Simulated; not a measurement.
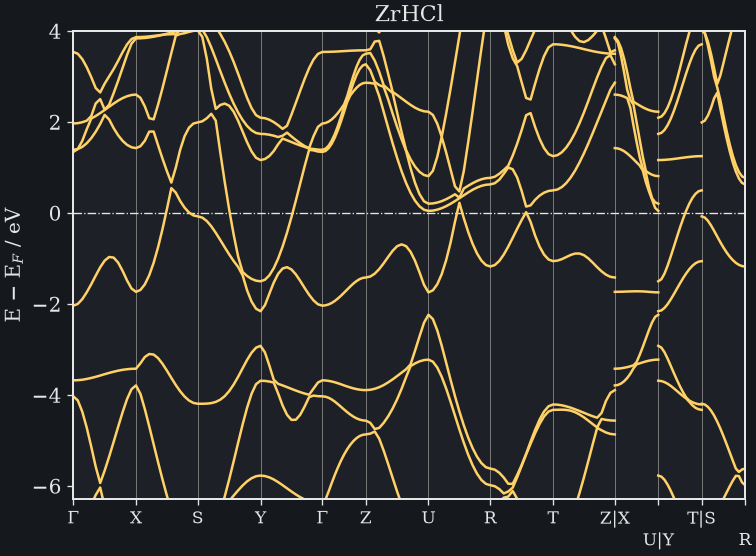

Band structure. Energies are counted from the Fermi level.

Which Bravais lattice do the labels of the path belong to?

A primitive orthorhombic lattice: the path Γ–X–S–Y–Γ–Z–U–R–T–Z|X–U|Y–T|S–R runs through the special points of its Brillouin zone.

Calculation on ZrHCl, space group Pmmm (No. 47), 3 atoms in the cell; a = 3.12 Å, b = 3.16 Å, c = 4.50 Å, α = 90.00°, β = 90.00°, γ = 90.00°.

Method: DFT PBE, scalar-relativistic, plane waves, PAW, no spin polarisation, 14×14×10 k mesh, 420 eV cutoff.

Does this material conduct, going by its bands?

A metal: 2 bands cross the Fermi level along this path.

Which levels at Z lie nearest to the Fermi level?

At Z the nearest levels lie 1.42 eV below and 2.87 eV above the Fermi level.

The structure is an invented one, so it need not be a known or stable phase.

The PBE single point behind this (3 atoms in its input) took 36 s on one thread of Intel Xeon Platinum 8488C (Sapphire Rapids), with a peak memory of 0.62 GiB. The host was shared, and the program was a development build.
